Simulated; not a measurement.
# The hydrogen interstitial H_i (antibonding, by N) in GaN (F-43m) at charge −1

Aim: the structure, spin and electronic states of H_i (antibonding, by N) in GaN (F-43m) with charge −1. The model is a cell of 128 host atoms with 1 H put in.

Main program and level: unnamed code; plane-wave PAW DFT, r2SCAN; relaxation and single points of a defect supercell at fixed charge in a uniform background.

**1. Set-up**

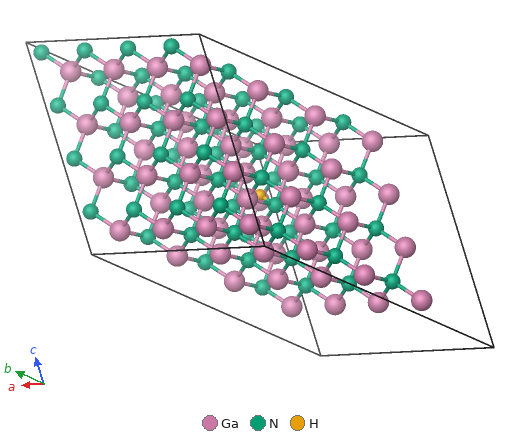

Start, viewed from a free direction; gallium pink, nitrogen teal, hydrogen orange.

The cell holds 129 atoms: 64 Ga, 64 N and 1 H. Its edges and angles: a = 12.723 Å, b = 12.723 Å, c = 12.723 Å, α = 60.0°, β = 60.0°, γ = 60.0°. It derives from GaN (space group F-43m). Nearest the centre at fractional (0.596, 0.596, 0.346): H129 at 0.00 Å, N84 at 1.03 Å, Ga115 at 1.88 Å, Ga91 at 1.88 Å, Ga85 at 1.88 Å, N92 at 2.41 Å, N116 at 2.41 Å, N86 at 2.41 Å. The cell carries charge −1.

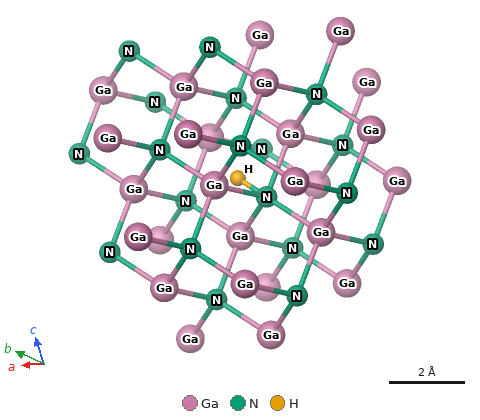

The atoms within 5 Å of the centre.

Screening for the image-charge correction: ε∞ = 6.00, ε0 = 10.56, computed on the host (DFPT, PBEsol, on the r2SCAN cell), and a cell off the functional's own equilibrium shifts the ionic part.

The cell's shortest repeat is 12.7 Å.

**2. Geometry, r2SCAN**

Each atom starts 0.05 Å or so off its site in a random direction: a symmetric start keeps its symmetry, and would miss off-centre moves and Jahn–Teller distortions. Forces are taken at the zone centre alone. The cell holds 1 electron more than the neutral one, with a uniform background that keeps it neutral on the whole.

qm1.relax/input.yaml reads:

```yaml
crystal:
  lattice:
    - [0.0, 2.24909695, 2.24909695]
    - [2.24909695, 0.0, 2.24909695]
    - [2.24909695, 2.24909695, 0.0]
  atoms:
    - { symbol: Ga, position: [0.0, 0.0, 0.0] }
    - { symbol: "N", position: [0.25, 0.25, 0.25] }
  supercell: [4, 4, 4]
  defects:
    - { interstitial: { symbol: H, position: [0.595551, 0.595551, 0.345551] } }
total_charge: -1
basis:
  ecutwfc: 500
  xc_grid: 2
hamiltonian:
  xc: r2scan
  pseudopotentials: { kind: paw, paw: { folder: soft_1 } }
kpoints:
  mp_grid: { grid: [1, 1, 1] }
scf:
  occupations: { method: fixed }
  max_iter: 60
output:
  forces: true
  charged_corrections: { epsilon: 6.0, static_epsilon: 10.56 }
relax:
  f_tol: 0.02
  max_steps: 80
  random_displacement: { amplitude: 0.05, seed: 4348 }
checkpoint:
  write: "../qm1.relax.run"
  compress: false
  write_wavefunctions: true
  write_every: 100000
```

Started as:

```console
dft run input.yaml --threads 32 --pin off --max-ram 56524MiB --backend cuda --events-out ev --progress --plain --runs-dir out --max-vram 78GiB
```

Numbers of over 12 decimals in the logs are rounded to 6 here.

The log of the run:

```text
[... repeated set-up lines and file paths are left out, and long positions are rounded to six places ...]
Engine: dft, aarch64-unknown-linux-gnu
Pseudopotentials: kind: paw
Pseudopotential: Ga, paw, valence charge 13, recommended cutoff 500 eV (meta_gga), soft_1/Ga.paw
Pseudopotential: N, paw, valence charge 5, recommended cutoff 500 eV (meta_gga), soft_1/N.paw
Pseudopotential: H, paw, valence charge 1, recommended cutoff 500 eV (meta_gga), soft_1/H.paw
Functional definition: r2SCAN
  parameter k0 = 0.174
  parameter k1 = 0.065
  parameter a1 = 4.9479
  exchange = r2scan_x(k0 = k0, k1 = k1, a1 = a1)
  correlation = r2scan_c
[...]
Crystal: 129 atoms, lattice volume = 1456.245 Å³
Basis set: ecut = 500 eV, 37117 PW (Γ), exchange–correlation on 192×192×192 points (8 copies of the dense FFT grid, shifted against one another)
Bands: 706, of which v1, the nominal top of the filled ones, is band 577 counted from 1 (576 counted from 0)
Symmetry: 1 space group operations
k-points: 1
Non-local potential: Ga, projectors of the file, l = 0: 2, l = 1: 2, l = 2: 3, l = 3: 1
Non-local potential: N, projectors of the file, l = 0: 2, l = 1: 2, l = 2: 1
Non-local potential: H, projectors of the file, l = 0: 2, l = 1: 1
PAW form: soft (Blöchl's): semilocal exchange-correlation on the pseudo side does not see the compensation charge
PAW frozen core: Ga, regenerated for the run's functional (the file was generated under x = pbe(κ = 0.804, μ = 0.219515), c = pbe(β = 0.066725))
PAW frozen core: N, regenerated for the run's functional (the file was generated under x = pbe(κ = 0.804, μ = 0.219515), c = pbe(β = 0.066725))
PAW one-centre angular grid: Ga, 590 points (default); XC on 160 Gauss nodes
PAW one-centre angular grid: N, 302 points (default); XC on 160 Gauss nodes
PAW one-centre angular grid: H, 302 points (default); XC on 160 Gauss nodes
Initial density: superposition of atomic densities (chi_scale 0.1, normalization cell, long waves kept (reshape's long-wave potential 0.06 eV rms))
Initial wavefunctions: pseudopotential atomic-orbital guess
[...]
Functional: x = r2scan, c = r2scan; τ floored in thin density (d = 2e-4 eV/Å³)
SCF iter   1: F=—  HF=-267313.090188 eV  |F-HF|=—  |Δ(HF+E_count)|=         —  Δρ=1.14e-1  dr2=1.61e2  dr2_τ=1.90e1  ethr=3.10e-3  ⟨swp⟩=4.0  Hψ=1872  notcnv=0  defer=118
preconditioner: auto → Resta (q_TF=auto, 2.625 Å⁻¹)  ε∞=4.5  [insulator: Δε(μ)=1.942 eV  Ē_g=17.780 eV  n_scr=458 (ndim 8)  ℏωp=33.1 eV  f_vac=0.000  ε∞_Penn≈4.5]
SCF iter   2: F=—  HF=-267279.757877 eV  |F-HF|=—  |Δ(HF+E_count)|=    3.33e1  Δρ=5.11e-2  dr2=2.19e1  dr2_τ=2.37e0  ethr=3.10e-3  ⟨swp⟩=2.0  Hψ=1351  notcnv=0  defer=125
[...]
SCF iter   9: F=-267282.384714 eV  HF=-267282.384716 eV  |F-HF|=1.69e-6  |Δ(HF+E_count)|=   1.96e-5  Δρ=1.74e-5  dr2=4.28e-6  dr2_τ=3.26e-7  ethr=8.67e-10  ⟨swp⟩=4.0  Hψ=2255  notcnv=0
SCF 1 converged in 9 iterations: F = -267282.384714 eV  dr2 = 4.28e-6
  greatest PAW one-centre occupation: 0.995 electrons in one spin orbital (limit 2), on the Ga atom at site 114 (counted from 0), in its partial waves of l = 2
relax step   1: F+E_penalty+E_count = -267282.38471417 eV  Δ(F+E_penalty+E_count) = +0.000e0 eV  max|allowed force component| = 3.944e0 eV/Å  Δτ_max = 0.0000 Å  (9 SCF iters, dr2 threshold 1.00e-5 eV, accepted)
[... the SCF cycles and remarks between the steps are left out from here to the last step ...]
relax step   2: F+E_penalty+E_count = -267285.52759796 eV  Δ(F+E_penalty+E_count) = -3.143e0 eV  max|allowed force component| = 1.595e0 eV/Å  Δτ_max = 0.1207 Å  (6 SCF iters, dr2 threshold 1.00e-4 eV, accepted)
relax step   3: F+E_penalty+E_count = -267285.98562423 eV  Δ(F+E_penalty+E_count) = -4.580e-1 eV  max|allowed force component| = 5.347e0 eV/Å  Δτ_max = 0.1324 Å  (6 SCF iters, dr2 threshold 1.00e-4 eV, accepted)
relax step   4: F+E_penalty+E_count = -267286.55652282 eV  Δ(F+E_penalty+E_count) = -5.709e-1 eV  max|allowed force component| = 4.337e-1 eV/Å  Δτ_max = 0.1114 Å  (5 SCF iters, dr2 threshold 1.00e-4 eV, accepted)
relax step   5: F+E_penalty+E_count = -267286.56931075 eV  Δ(F+E_penalty+E_count) = -1.279e-2 eV  max|allowed force component| = 4.669e-2 eV/Å  Δτ_max = 0.0197 Å  (5 SCF iters, dr2 threshold 1.18e-5 eV, accepted)
relax step   6: F+E_penalty+E_count = -267286.57140796 eV  Δ(F+E_penalty+E_count) = -2.097e-3 eV  max|allowed force component| = 2.341e-2 eV/Å  Δτ_max = 0.0140 Å  (7 SCF iters, accepted)
[...]
SCF 7 converged in 5 iterations: F = -267286.571482 eV  dr2 = 1.90e-8
relax step   7: F+E_penalty+E_count = -267286.57148196 eV  Δ(F+E_penalty+E_count) = -7.400e-5 eV  max|allowed force component| = 2.449e-3 eV/Å  Δτ_max = 0.0032 Å  (5 SCF iters, accepted)
[...]
SCF 8 converged in 2 iterations: F = -267286.571482 eV  dr2 = 7.08e-9
[...]
SCF converged after 2 iterations
[...]
- { symbol: Ga, position: [0.499662, 0.251015, 0.000430] }
    - { symbol: N, position: [0.562321, 0.313601, 0.063017] }
    - { symbol: Ga, position: [0.499670, 0.250721, 0.250212] }
    - { symbol: N, position: [0.562829, 0.314493, 0.313374] }
    - { symbol: Ga, position: [0.498806, 0.249167, 0.501410] }
    - { symbol: N, position: [0.562153, 0.310284, 0.564284] }
    - { symbol: Ga, position: [0.499277, 0.249101, 0.752354] }
    - { symbol: N, position: [0.562073, 0.313105, 0.812877] }
    - { symbol: Ga, position: [0.499671, 0.500798, 0.000131] }
    - { symbol: N, position: [0.562831, 0.563960, 0.063901] }
    - { symbol: Ga, position: [0.497420, 0.498553, 0.247960] }
    - { symbol: N, position: [0.567395, 0.568537, 0.317953] }
    - { symbol: Ga, position: [0.492391, 0.493531, 0.514042] }
    - { symbol: N, position: [0.561284, 0.562414, 0.562807] }
    - { symbol: Ga, position: [0.499363, 0.500489, 0.751511] }
    - { symbol: N, position: [0.562153, 0.563277, 0.813136] }
    - { symbol: Ga, position: [0.498810, 0.751996, -0.001424] }
    - { symbol: N, position: [0.562155, 0.814873, 0.059691] }
    - { symbol: Ga, position: [0.492388, 0.764638, 0.242936] }
    - { symbol: N, position: [0.561285, 0.813394, 0.311825] }
    - { symbol: Ga, position: [0.498175, 0.751157, 0.500570] }
    - { symbol: N, position: [0.561769, 0.812755, 0.562169] }
    - { symbol: Ga, position: [0.499176, 0.750812, 0.749731] }
    - { symbol: N, position: [0.562023, 0.813018, 0.811994] }
    - { symbol: Ga, position: [0.749653, 0.000867, -0.000367] }
    - { symbol: N, position: [0.812045, 0.063008, 0.062434] }
    - { symbol: Ga, position: [0.749686, 0.000319, 0.249716] }
    - { symbol: N, position: [0.811891, 0.062584, 0.312563] }
    - { symbol: Ga, position: [0.749470, 0.000100, 0.500012] }
    - { symbol: N, position: [0.811878, 0.062713, 0.562420] }
    - { symbol: Ga, position: [0.749801, 0.000376, 0.749788] }
    - { symbol: N, position: [0.811980, 0.062952, 0.812369] }
    - { symbol: Ga, position: [0.749942, 0.250315, -0.000271] }
    - { symbol: N, position: [0.812279, 0.312971, 0.062386] }
    - { symbol: Ga, position: [0.750865, 0.249168, 0.249350] }
    - { symbol: N, position: [0.813737, 0.310285, 0.312700] }
    - { symbol: Ga, position: [0.750073, 0.249511, 0.500621] }
    - { symbol: N, position: [0.812016, 0.312563, 0.562558] }
    - { symbol: Ga, position: [0.749653, 0.250218, 0.750281] }
    - { symbol: N, position: [0.812044, 0.313017, 0.812424] }
    - { symbol: Ga, position: [0.750866, 0.499939, -0.001423] }
    - { symbol: N, position: [0.813739, 0.563287, 0.059693] }
    - { symbol: Ga, position: [0.763499, 0.493528, 0.242936] }
    - { symbol: N, position: [0.812265, 0.562414, 0.311824] }
    - { symbol: Ga, position: [0.750027, 0.499304, 0.500570] }
    - { symbol: N, position: [0.811628, 0.562896, 0.562169] }
    - { symbol: Ga, position: [0.749687, 0.500302, 0.749730] }
    - { symbol: N, position: [0.811892, 0.563147, 0.811995] }
    - { symbol: Ga, position: [0.750077, 0.751209, -0.001081] }
    - { symbol: N, position: [0.812019, 0.813144, 0.061975] }
    - { symbol: Ga, position: [0.750029, 0.751159, 0.248715] }
    - { symbol: N, position: [0.811629, 0.812757, 0.312309] }
    - { symbol: Ga, position: [0.749238, 0.750366, 0.499779] }
    - { symbol: N, position: [0.811698, 0.812826, 0.562239] }
    - { symbol: Ga, position: [0.749471, 0.750597, 0.749513] }
    - { symbol: N, position: [0.811880, 0.813008, 0.812121] }
    - { symbol: H, position: [0.600461, 0.601592, 0.350981] }
```

Elapsed: 10 s, on 1 × NVIDIA GB200 with 32 threads of Arm Neoverse V2, shared host; peak memory 2 GiB.

Relaxation path:

```
step  energy less that of the first step (eV)  largest force component (eV/Å)
   1                                   0.0000                          3.9440
   2                                  -3.1429                          1.5947
   3                                  -3.6009                          5.3475
   4                                  -4.1718                          0.4337
   5                                  -4.1846                          0.0467
   6                                  -4.1867                          0.0234
   7                                  -4.1868                          0.0024
```

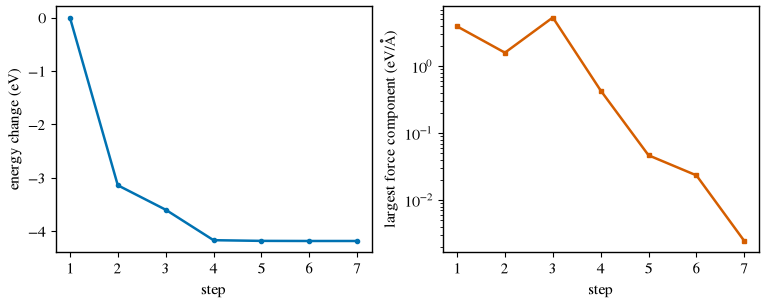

Energy and largest force along the relaxation.

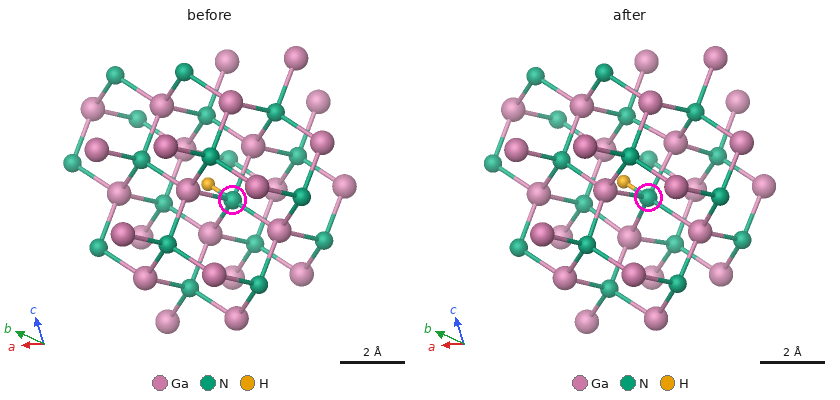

Before and after: the atoms that start within 5 Å of the centre. N84, which moves most, is ringed if it is among them.

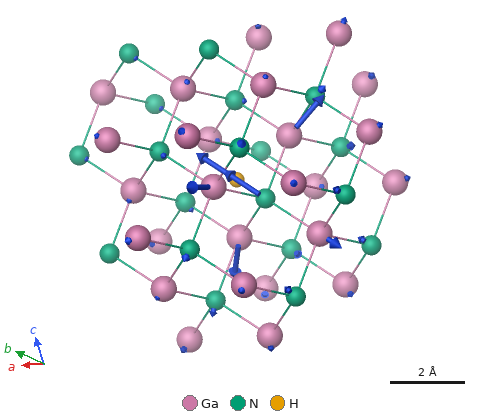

Displacements in the relaxation from the typed sites near the centre, exaggerated, the mean shift taken out; the longest in the cell stands for 0.17 Å.

The atoms that moved most (Å, from the sites as typed, ahead of the random displacement, the mean shift of all atoms taken out):

```
 atom      dx      dy      dz  length
  N84   0.096   0.096   0.096   0.167
 H129   0.096   0.096   0.096   0.167
 Ga91   0.061  -0.129   0.061   0.155
 Ga85   0.061   0.061  -0.129   0.155
Ga115  -0.129   0.061   0.061   0.155
 Ga83  -0.038  -0.038  -0.038   0.066
  N60   0.016  -0.025  -0.011   0.032
  N54   0.016  -0.011  -0.025   0.032
```

The largest force component ends at 0.0024 eV/Å, within the tolerance of 0.02 eV/Å. The energy fell by 4.19 eV, counted from the randomly displaced start.

Neighbours of H129 at the end:

```
 atom  distance (Å)
  N84         1.030
Ga115         2.066
 Ga91         2.066
 Ga85         2.066
  N92         2.307
 N116         2.307
  N86         2.307
Ga123         2.758
Ga117         2.758
 Ga93         2.758
```

**3. Single point on the relaxed structure**

The relaxed structure is kept and the sampling changed to a 2×2×2 shifted mesh. This run also reports how far each state near the gap is spread.

The sampling is now a 2×2×2 shifted mesh.

qm1.point/input.yaml reads:

```yaml
crystal:
  checkpoint: "../qm1.relax.run"
  host: checkpoint
total_charge: -1
basis:
  ecutwfc: 500
  xc_grid: 2
hamiltonian:
  xc: r2scan
  pseudopotentials: { kind: paw, paw: { folder: soft_1 } }
kpoints:
  mp_grid: { grid: [2, 2, 2], shift: [0.5, 0.5, 0.5] }
scf:
  occupations: { method: fermi_dirac, width: 0.01 }
  max_iter: 60
output:
  forces: true
  eigenvalues: true
  charged_corrections:
    epsilon: 6.0
    static_epsilon: 10.56
    defect_position: [0.595551, 0.595551, 0.345551]
  eigenstates: { localisation: true }
  populations: true
  band_densities: [{ bands: [v1, v1] }, { bands: [c1, c1] }]
  write_density: true
  write_potential: true
  volumetric_format: npy
checkpoint:
  read: "../qm1.relax.run"
  write: "../qm1.point.run"
  compress: false
  write_wavefunctions: false
  write_every: 100000
```

The log of the run:

```text
Warning: the atoms were moved onto the symmetric positions of the space group found under crystal.symmetry.tolerance 1.0e-5 (fractional; no operation is sought that the atoms, as they stand in a round [...]
Warning: checkpoint.read: the run can stay near the saved state's solution: 86 site(s) moved relative to the saved geometry (max |Δs| = 6.992e-6 fractional); the SCF starts from the saved state under  [...]
[...]
SCF 1 converged in 8 iterations: F = -267288.443377 eV  dr2 = 5.42e-9
[...]
SCF converged after 8 iterations
[...]
--- Löwdin populations: 129 sites ---
[...]
spilling = 0.001673 (of n_electrons = 1154.000000)
--- Band densities, each state counted as filled ---
[...]
```

Run time: 8.5 s. Hardware: 1 × NVIDIA GB200 with 32 threads; peak memory 3.7 GiB; 91 s of CPU time.

Under r2SCAN at a 2×2×2 shifted mesh the largest force component on this structure is 0.10 eV/Å.

From eigenstates.tsv, first k-point; energies on the run's zero. The participation number counts the atoms that a state is spread over, of 129; bands count from 0.

```csv
spin,band,energy (eV),occupation,participation,largest share on,share
both,571,8.980,2.00,63.7,N8,0.04
both,572,9.122,2.00,84.3,N4,0.02
both,573,9.122,2.00,84.3,N16,0.02
both,574,9.424,2.00,81.1,N8,0.02
both,575,9.424,2.00,81.1,N8,0.02
both,576,12.010,2.00,127.5,Ga83,0.01
both,577,13.340,0.00,111.6,Ga83,0.02
both,578,13.441,0.00,118.4,Ga83,0.01
both,579,13.441,0.00,118.4,Ga83,0.01
both,580,13.456,0.00,121.2,Ga83,0.02
both,581,13.885,0.00,30.6,Ga83,0.14
```

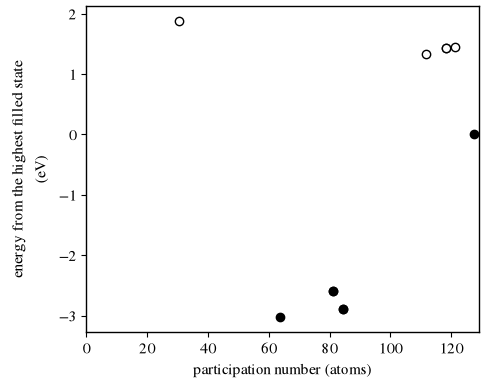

States next to the filling edge at the first k-point: energy against spread. Filled marks are occupied, open marks empty.

Under r2SCAN at the first k-point of a 2×2×2 shifted mesh, the highest filled state is spread over 127 of 129 atoms, and the lowest empty one, 1.33 eV above it, is spread over 112 of 129 atoms.

From the caveats of place-levels on the r2SCAN run of this state at a 2×2×2 shifted mesh, each cut to its opening words:

- charge −1: it parts from the run at its places by a charge that spreads by about 4 Å along one vector (1.8 Å or more is wide), by its potential at epsilon 6, taken for [...]
- charge −1: a band-filling correction moves a carrier to the host's band edge, which changes its energy by -1.739 eV

**4. What came out**

```
charge                                                                 : −1
total moment                                                           : none, the run has no spin polarisation
energy gained in the first finished relaxation of this state as set up : 4.19 eV, from the start as set up
largest displacement from the places given at the start                : 0.17 Å
neighbours of H129                                                     : N 1.03, Ga 2.07, Ga 2.07, Ga 2.07, N 2.31, N 2.31, N 2.31 Å
highest filled state at the first k-point                              : spread over 127 of 129 atoms
lowest empty state at the first k-point                                : 1.33 eV above it, spread over 112 of 129 atoms
```

**Reading.** At charge −1 the cell relaxes by 4.19 eV from its start (a figure that depends in part on that start) in its first finished relaxation; after the last one (r2SCAN) atoms stand up to 0.17 Å from the places given at the start; at the first k-point the highest filled state is spread over 127 of 129 atoms and the lowest empty one lies 1.33 eV above it. place-levels (r2SCAN) holds charge −1 at 0 μB, and puts (0/−1) at 2.17 eV (with band filling) (no change of the lowest state) above the valence top, with a gap of 2.17 eV. The energy fell by 4.187 eV from the randomly displaced start; against the sites as typed, N84 ends farthest off, by 0.17 Å, once the mean shift is taken out. Against a neutral run at the same places, place-levels reads the difference in charge as wide (4.01 Å where it is widest against the cell, wide from 1.80 Å); the carrier so read can be that of either run. Under r2SCAN at a 2×2×2 shifted mesh, the place-levels run that reads this state adds a band-filling term of -1.74 eV, which it does where it finds carriers beyond a band edge of the host. What this leaves open: r2SCAN makes the gap too small and tends to spread out bound carriers.

[Logs are printed without paths, hosts, clocks, repeated set-up lines and the standing remarks that a program may print on its own settings, such as how far it seeks lower states.]

[Hosts, paths, dates, database ids (printed as entryN), source tags and the programs' standing remarks are cut or masked in the printed files.]

[A defect's name tells the site on which it was built; relaxed atoms can leave that site.]

[For some hosts the program warned that the k-mesh of the response run may be too coarse for force constants and the static dielectric constant; such warnings are not shown here.]
